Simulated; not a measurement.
# GaSe bilayer: simulated valence spectra at two photon energies

GaSe bilayer, a = 3.742 Å in the plane. Computed with PBEsol (a plane-wave cutoff of 420 eV and 12 × 12 × 1 k-points). Each shell's density of states is weighted with its atomic cross section and broadened (Gaussian of 0.3 eV, Lorentzian of 0.2 eV growing by 0.08 eV per eV of depth). Atoms further below the surface count less.

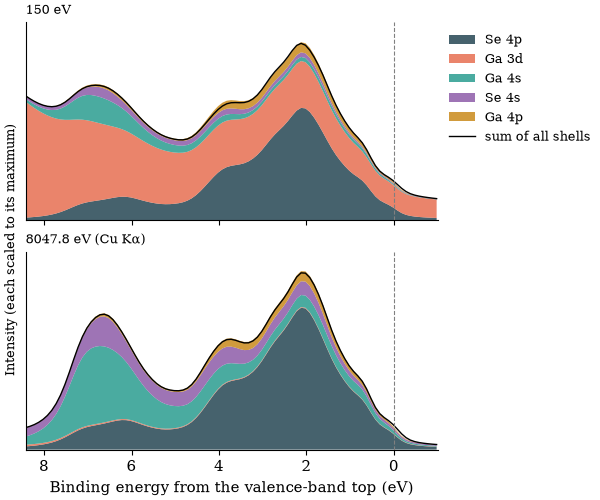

At 150 eV the plotted intensity is a mix of Ga 3d (50 %) and Se 4p (35 %). At 8047.8 eV the plotted intensity is a mix of Se 4p (53 %), Ga 4s (27 %) and Se 4s (14 %). The share of Ga 4s grows the most on going to the higher photon energy. Between 150 and 8047.8 eV the cross section per electron falls by a factor of 260000 for Ga 3d and of 2800 for Se 4p. Other strong lines lie outside the plot: Se 4s at 12.6 eV (with 8047.8 eV photons) and Ga 3d at 14.6 eV (with 150 eV photons). Measured levels of such inner shells lie deeper. With the lifetime broadening chosen here, their tails reach into the plot and count in the shares.

Measured spectra hold satellites and a background too, and their peaks are shifted by self-energy effects.

Measured cost: 19 s on 4 threads of Intel Xeon Platinum 8175M at 2.50GHz (Skylake/Cascade Lake), shared host (SCF, states at listed k-points, fields at the nuclei and DOS, PBEsol, GaSe, 8 atoms, k-mesh 12×12×1, cutoff 420 eV).
